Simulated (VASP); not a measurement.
# Electronic density of states of Li

Lithium (Li), cubic, space group Im3̄m (No. 229); a = 3.426 Å. Calculated in VASP with the r²SCAN+rVV10 functional (16 × 16 × 16 k-points). The cell was relaxed with r²SCAN+rVV10. Zero is the Fermi level.

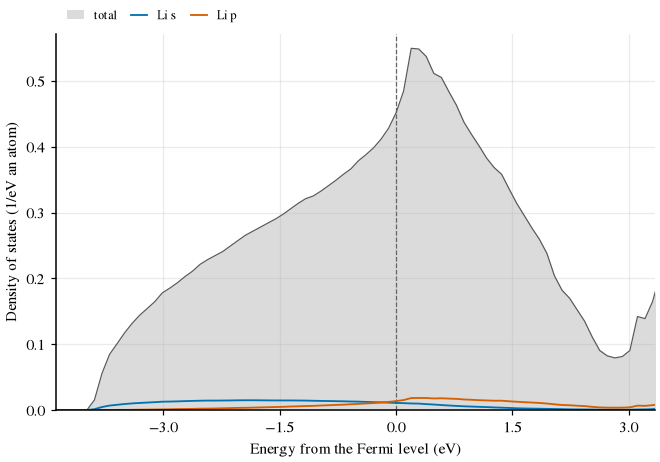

The density of states at the Fermi level is 0.45 per eV and atom. By $\gamma = \pi^2 k_B^2 N(E_F)/3$ this means an electronic heat capacity of 1.1 mJ/(mol K²) times the temperature, before electron–phonon coupling raises it. The filled states reach without a break from zero down to about −3.9 eV and hold 1 electron an atom. The run's other 2 electrons an atom lie deeper. The curves by orbital count only what lies inside spheres round the atoms.

Measured cost: 84 s on 2 MPI ranks of Intel Xeon 6975P-C (Granite Rapids), shared host (VASP, SCF and DOS, r2SCAN+rVV10, Li, 1 atom, k-mesh 16×16×16, cutoff 650 eV).
